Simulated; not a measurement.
# Single-point calculation of BiBrO

- system: BiBrO (6 atoms in the cell)
- method: DFT, r2SCAN, plane waves, PAW, no spin polarisation

The structure derives from an entry of the Crystallography Open Database. Figures and captions count atoms from 1; the log counts them from 0 in places.

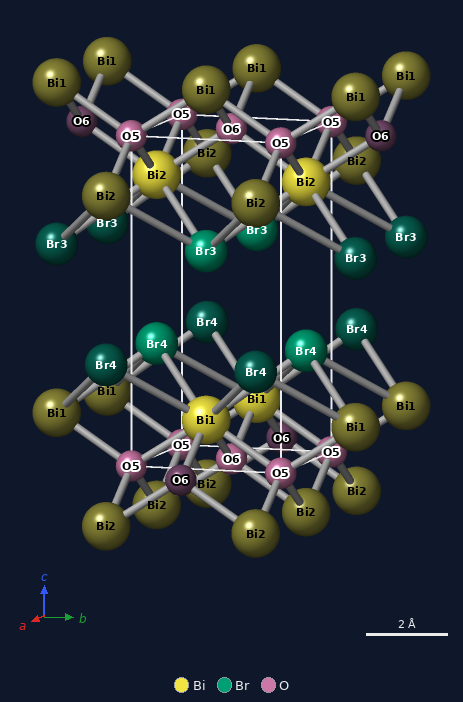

The input geometry (ball-and-stick view of the cell of the calculation, seen slightly off an axis; neighbours outside the cell are drawn fainter; atoms are numbered from 1 in the order of the input).

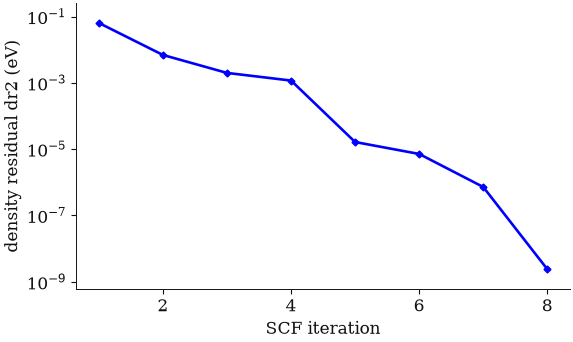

Convergence of the self-consistent field: density residual dr2 against the SCF iteration. The residual falls at every step.

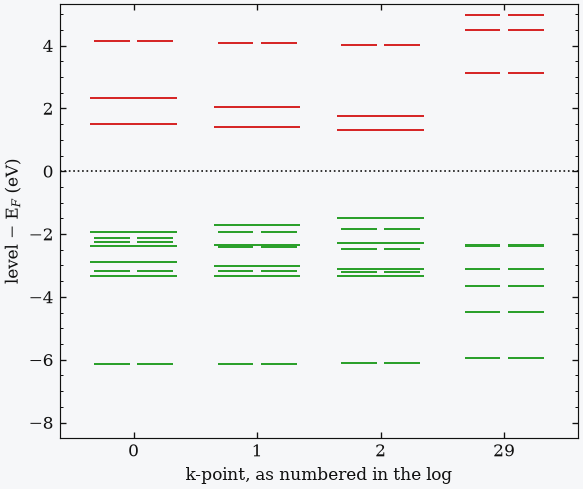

Kohn–Sham levels near the Fermi level (dotted) at the few k-points that the log prints; levels within 0.02 eV of each other stand side by side. Among these points the highest filled and lowest empty levels are 2.80 eV apart; the gap on the full mesh, 2.63 eV, has an edge at a point that isn't printed.

The input and output of the run follow.

**Input**
```yaml
crystal:
  lattice:
    - [3.9210509001, 0.0, 0.0]
    - [0.0, 3.9210509001, 0.0]
    - [0.0, 0.0, 8.2919277321]
  atoms:
    - { symbol: Bi, position: [0.0, 0.5, 0.1502765746] }
    - { symbol: Bi, position: [0.5, 0.0, 0.8497234254] }
    - { symbol: Br, position: [0.0, 0.5, 0.6613432176] }
    - { symbol: Br, position: [0.5, 0.0, 0.3386567824] }
    - { symbol: O, position: [0.0, 0.0, 0.0] }
    - { symbol: O, position: [0.5, 0.5, 0.0] }
basis:
  ecutwfc: 500
kpoints:
  mp_grid: { grid: [6, 6, 4] }
hamiltonian:
  xc: r2scan
scf:
  occupations: { method: gaussian, width: 0.02 }
  n_extra_bands: 32
output:
  forces: true
  eigenvalues: true
  stress: true
```

Run as:
```bash
dft run input.yaml --threads 2 --pin off --max-ram 5120MiB --backend cpu --events-out ev --progress --plain --runs-dir out
```

**What the program printed**
```
scf.n_extra_bands = 32 over 28 filled bands (N_el = 56.0): the run solves 60 bands
Engine: dft, aarch64-unknown-linux-gnu
Pseudopotentials: kind: paw
Pseudopotential: Bi, paw, valence charge 15, recommended cutoff 500 eV (meta_gga), Bi.paw
Pseudopotential: Br, paw, valence charge 7, recommended cutoff 500 eV (meta_gga), Br.paw
Pseudopotential: O, paw, valence charge 6, recommended cutoff 500 eV (meta_gga), O.paw
Functional definition: r2SCAN
  parameter k0 = 0.174
  parameter k1 = 0.065
  parameter a1 = 4.9479
  exchange = r2scan_x(k0 = k0, k1 = k1, a1 = a1)
  correlation = r2scan_c
Crystal: 6 atoms, lattice volume = 127.485 Å³
Basis set: ecut = 500 eV, 3215 PW (Γ), exchange–correlation on 120×120×256 points (64 copies of the dense FFT grid, shifted against one another)
Bands: 60, of which v1, the nominal top of the filled ones, is band 28 counted from 1 (27 counted from 0)
Symmetry: 16 space group operations
Space group: P4/nmm (ITA 129), of the structure as read, at distance tolerance 5.0e-5 Å
k-points: 30 of 144
Non-local potential: Bi, projectors of the file, l = 0: 2, l = 1: 2, l = 2: 2, l = 3: 2
Non-local potential: Br, projectors of the file, l = 0: 2, l = 1: 2, l = 2: 2
Non-local potential: O, projectors of the file, l = 0: 2, l = 1: 2, l = 2: 1
PAW form: soft (Blöchl's): semilocal exchange-correlation on the pseudo side does not see the compensation charge
PAW frozen core: Bi, regenerated for the run's functional (the file was generated under x = pbe(κ = 0.804, μ = 0.2195149727645171), c = pbe(β = 0.06672455060314922))
PAW frozen core: Br, regenerated for the run's functional (the file was generated under x = pbe(κ = 0.804, μ = 0.2195149727645171), c = pbe(β = 0.06672455060314922))
PAW frozen core: O, regenerated for the run's functional (the file was generated under x = pbe(κ = 0.804, μ = 0.2195149727645171), c = pbe(β = 0.06672455060314922))
PAW one-centre angular grid: Bi, 590 points (default); XC on 160 Gauss nodes
PAW one-centre angular grid: Br, 302 points (default); XC on 160 Gauss nodes
PAW one-centre angular grid: O, 302 points (default); XC on 160 Gauss nodes
Initial density: superposition of atomic densities (neutral atoms: chi_scale 0, normalization atom), corrected by the library's trained network
Initial wavefunctions: pseudopotential atomic-orbital guess
Functional: x = r2scan, c = r2scan; τ floored in thin density (d = 2e-4 eV/Å³)
SCF iter   1: F=—  HF=-31547.172637 eV  |F-HF|=—  |Δ(HF+E_count)|=         —  Δρ=6.33e-3  dr2=6.39e-2  dr2_τ=1.21e-1  ethr=1.77e-3  ⟨swp⟩=6.6  Hψ=9215  notcnv=0  defer=508
preconditioner: auto → Resta (q_TF=auto, 2.379 Å⁻¹)  ε∞=1.9  [insulator: Δε(μ)=2.677 eV  Ē_g=25.889 eV  σ=0.020 eV  W_gap=1.00  n_scr=30 (ndim 8)  ℏωp=24.6 eV  f_vac=0.013  D(μ)=0.00/eV (n_scr^D=0)  ε∞_Penn≈1.9]
SCF iter   2: F=—  HF=-31547.238992 eV  |F-HF|=—  |Δ(HF+E_count)|=   6.64e-2  Δρ=3.44e-3  dr2=6.92e-3  dr2_τ=1.68e-3  ethr=1.14e-4  ⟨swp⟩=2.0  Hψ=2790  notcnv=0  defer=782
SCF iter   3: F=—  HF=-31547.240098 eV  |F-HF|=—  |Δ(HF+E_count)|=   1.11e-3  Δρ=1.28e-3  dr2=1.99e-3  dr2_τ=1.73e-4  ethr=1.24e-5  ⟨swp⟩=2.4  Hψ=1640  notcnv=0  defer=782
SCF iter   4: F=—  HF=-31547.240308 eV  |F-HF|=—  |Δ(HF+E_count)|=   2.10e-4  Δρ=8.01e-4  dr2=1.17e-3  dr2_τ=8.22e-5  ethr=3.55e-6  ⟨swp⟩=2.0  Hψ=1723  notcnv=0  defer=782
SCF iter   5: F=—  HF=-31547.240125 eV  |F-HF|=—  |Δ(HF+E_count)|=   1.83e-4  Δρ=1.50e-4  dr2=1.64e-5  dr2_τ=1.67e-6  ethr=2.10e-6  ⟨swp⟩=2.3  Hψ=1294  notcnv=0  defer=782
SCF iter   6: F=—  HF=-31547.240140 eV  |F-HF|=—  |Δ(HF+E_count)|=   1.57e-5  Δρ=7.62e-5  dr2=7.16e-6  dr2_τ=5.25e-7  ethr=2.92e-8  ⟨swp⟩=2.3  Hψ=1575  notcnv=0  defer=782
SCF iter   7: F=—  HF=-31547.240140 eV  |F-HF|=—  |Δ(HF+E_count)|=   5.52e-7  Δρ=2.42e-5  dr2=7.23e-7  dr2_τ=2.46e-8  ethr=1.28e-8  ⟨swp⟩=2.2  Hψ=1330  notcnv=0  defer=782
SCF iter   8: F=-31547.240140 eV  HF=-31547.240140 eV  |F-HF|=9.24e-10  |Δ(HF+E_count)|=   4.03e-8  Δρ=1.84e-6  dr2=2.40e-9  dr2_τ=2.10e-10  ethr=1.79e-10  ⟨swp⟩=13.9  Hψ=13398  notcnv=0
SCF 1 converged in 8 iterations: F = -31547.240140 eV  dr2 = 2.40e-9
  greatest PAW one-centre occupation: 0.990 electrons in one spin orbital (limit 2), on the Bi atom at site 1 (counted from 0), in its partial waves of l = 2
SCF converged after 8 iterations
Free energy (F): -31547.240140 eV
Harris-Foulkes:  -31547.240140 eV  (|F-HF|=9.24e-10)
Internal energy: -31547.240140 eV  (E = F + TS)
E sigma→0 (E₀):  -31547.240140 eV
Fermi energy:    8.147844 eV
--- Per-component energies (eV) ---
  E_band       = -286.679207
  E_kinetic    = 1221.065921
  E_local      = -5744.023549  (includes V_loc(G=0)·N_el)
  E_nonlocal   = 1366.698945
  E_hartree    = 2133.279909
  E_xc         = -933.137918
  E_vxc        = -755.778274  (∫ρ·V_xc dr)
  E_paw        = -26237.176222  (= ΣΔE_a)
  E_vpaw       = -686.883353  (= ΣTr[D̂ρ^β])
  E_aug_tail   = 0.001196  (compensation charges beyond the density's cutoff)
  E_vtau       = 45.680304  (kinetic-family band-sum trace: ∫τ·v_τ [+ j·A + Jᵃ·Aᵃ] dr)
  E_ewald      = -3355.319246
  E_core_change = 1.370825  (= ΣΔE_core)
  E_smearing   = -0.000000  (= −TS)
  E_closure    = -0.000000  (closes the sum)
  Σ components = -31547.240140   (vs F -31547.240140, Δ=0.00e0)
--- Forces (eV/Å), atoms counted from 1 ---
  atom   1  Bi     0.00000000     0.00000000    -0.00545564
  atom   2  Bi     0.00000000     0.00000000     0.00545564
  atom   3  Br     0.00000000     0.00000000    -0.00543866
  atom   4  Br     0.00000000     0.00000000     0.00543866
  atom   5  O      0.00000000     0.00000000    -0.00000000
  atom   6  O      0.00000000     0.00000000     0.00000000
  max |Σ_I F_I| component: 2.69e-17 eV/Å
--- Stress (GPa, compression-positive) ---
        0.708172       0.000000       0.000000
        0.000000       0.708172       0.000000
        0.000000       0.000000       0.708279
  P = ⅓ Tr σ = 0.7082 GPa (7.082 kbar)
--- Band table (eV; the first three rows and the last of 30) ---
  k-point 0: bands = ["-16.1629", "-15.9288", "-15.9288", "-15.9222", "-15.9212", "-15.8914", "-15.8750", "-15.8599", "-15.8599", "-15.8478", "-12.7943", "-10.3687", "-7.1685", "-7.0383", "-2.7687", "-0.4898", "2.0216", "2.0216", "4.8096", "4.9772", "4.9772", "5.2663", "5.7540", "5.8914", "5.8914", "6.0222", "6.0222", "6.2135", "9.6435", "10.4654", "12.2994", "12.2994", "14.0138", "14.0138", "14.5201", "15.7032", "15.7667", "16.4558", "19.7605", "19.7605", "20.0475", "20.3013", "20.8173", "21.1945", "21.6825", "22.0711", "22.0731", "22.3518", "22.3518", "22.7511", "24.1640", "24.2423", "24.2423", "25.0464", "25.0464", "25.4495", "26.0224", "26.0224", "29.0569", "29.1011"]
  k-point 1: bands = ["-16.1629", "-15.9288", "-15.9288", "-15.9222", "-15.9212", "-15.8914", "-15.8750", "-15.8599", "-15.8599", "-15.8478", "-12.7940", "-10.3687", "-7.2636", "-6.9345", "-2.7791", "-0.4977", "2.0248", "2.0248", "4.8094", "4.9626", "4.9626", "5.1358", "5.7413", "5.7413", "5.8144", "6.2024", "6.2024", "6.4448", "9.5428", "10.1919", "12.2261", "12.2261", "14.0573", "14.0573", "14.6448", "15.5525", "16.1412", "17.0525", "19.0809", "19.8608", "19.8608", "20.3773", "20.9328", "21.0058", "21.2157", "21.9121", "22.2157", "22.2816", "22.2816", "23.1862", "24.1496", "24.1496", "24.7108", "24.9730", "24.9730", "25.2049", "26.4237", "26.4237", "28.1177", "28.5653"]
  k-point 2: bands = ["-16.1629", "-15.9288", "-15.9288", "-15.9222", "-15.9212", "-15.8914", "-15.8750", "-15.8599", "-15.8599", "-15.8478", "-12.7937", "-10.3687", "-7.3185", "-6.8710", "-2.7897", "-0.5054", "2.0281", "2.0281", "4.8093", "4.9473", "4.9473", "5.0394", "5.6688", "5.6688", "5.8712", "6.3062", "6.3062", "6.6610", "9.4631", "9.8986", "12.1560", "12.1560", "14.0972", "14.0972", "14.8659", "15.2487", "17.2143", "17.3640", "18.1596", "19.9737", "19.9737", "19.9959", "20.5905", "20.6068", "21.7526", "22.0706", "22.1658", "22.1658", "22.3741", "23.2458", "23.9281", "24.2807", "24.2807", "24.7222", "24.7222", "26.6907", "26.9598", "26.9598", "27.6858", "27.7307"]
  k-point 29: bands = ["-16.1408", "-16.1408", "-15.9078", "-15.9078", "-15.8659", "-15.8659", "-15.8570", "-15.8570", "-15.8512", "-15.8512", "-11.1492", "-11.1492", "-6.5326", "-6.5326", "-3.3127", "-3.3127", "2.2148", "2.2148", "3.6649", "3.6649", "4.4890", "4.4890", "5.0265", "5.0265", "5.7629", "5.7629", "5.8071", "5.8071", "11.2847", "11.2847", "12.6512", "12.6512", "13.1132", "13.1132", "17.4753", "17.4753", "18.3865", "18.3865", "19.0787", "19.0787", "20.5530", "20.5530", "22.8543", "22.8543", "23.7984", "23.7984", "24.0370", "24.0370", "24.5468", "24.5468", "24.6564", "24.6564", "25.4974", "25.4974", "26.2383", "26.2383", "28.4018", "28.4018", "28.4614", "28.4614"]
```

**Key numbers**

```tsv
quantity	value
outcome	converged
space group (tolerance 0.01 Å)	P4/nmm (129)
electrons treated	56
free energy	−31547.2401 eV
Fermi energy	8.148 eV
gap on the k-point mesh	2.63 eV
pressure	0.71 GPa
largest force (length of the vector)	0.005 eV/Å
hardware	2 threads of Arm Neoverse V2, 24 GiB of memory available, shared host
wall time	15 s (CPU time 29 s)
peak memory	0.73 GiB
```

**Notes**

Settings chosen away from the usual ones: scf.n_extra_bands set to 32. Spin–orbit coupling is left out, which matters for Bi.
